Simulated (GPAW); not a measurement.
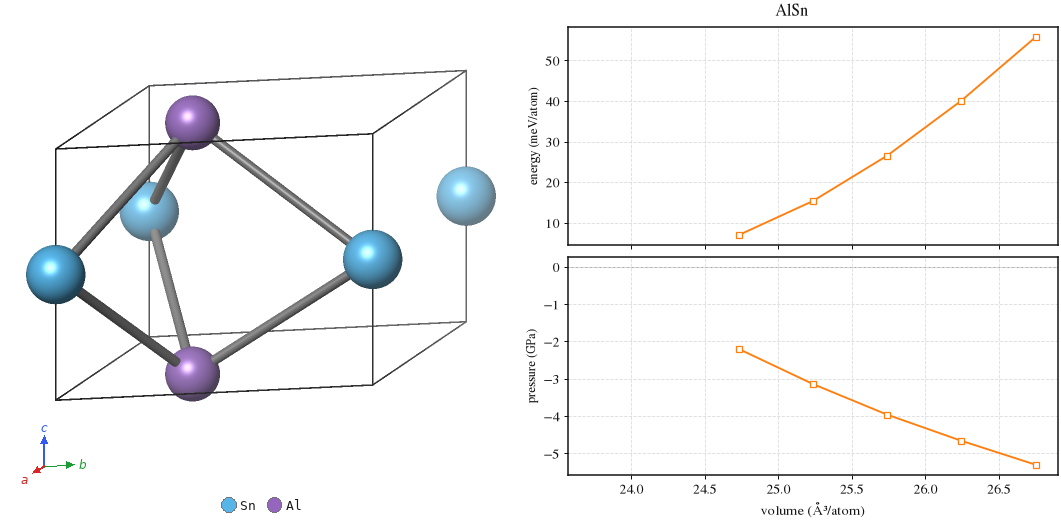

The figure shows the energy and pressure against volume for AlSn, space group P-6m2 (No. 187). The conventional cell is drawn beside the plot.

Cell as given: a = 4.198 Å, b = 4.198 Å, c = 3.307 Å, α = 90.00°, β = 90.00°, γ = 120.00°; 2 atoms.

Method: PAW DFT in plane waves, on a grid or in atomic orbitals, no spin polarisation; energies at scaled volumes of the given cell, shape and fractions fixed, counted from the fit's minimum, third-order Birch-Murnaghan fit (GPAW 26.7.0). Level: LDA.

- k mesh: 7×7×8
- occupations: Fermi–Dirac
- smearing width: 0.05 eV
- potentials: GPAW PAW data sets (gpaw data 1.2.1)
- wave cutoff: 600 eV
- program settings: basis pw

The points at volume 23.72 Å³/atom and 24.23 Å³/atom are left out of the plot. What values does the calculation give there?

```
volume (Å³/atom)  energy (meV/atom)  pressure (GPa)
           23.72               0.01            0.06
           24.23               1.70           -1.14
```

Caveats: the fit and the printed pressures don't fully agree, or the minimum lies near the end of the range; shape and atomic fractions are frozen while scaling, which makes layered, chain and framework solids too stiff.

Timing: the LDA equation of state behind this (2 atoms in its input) needed 85 s (wall time) on one thread of Arm Neoverse V2. The host was shared with other jobs, which can slow a run.
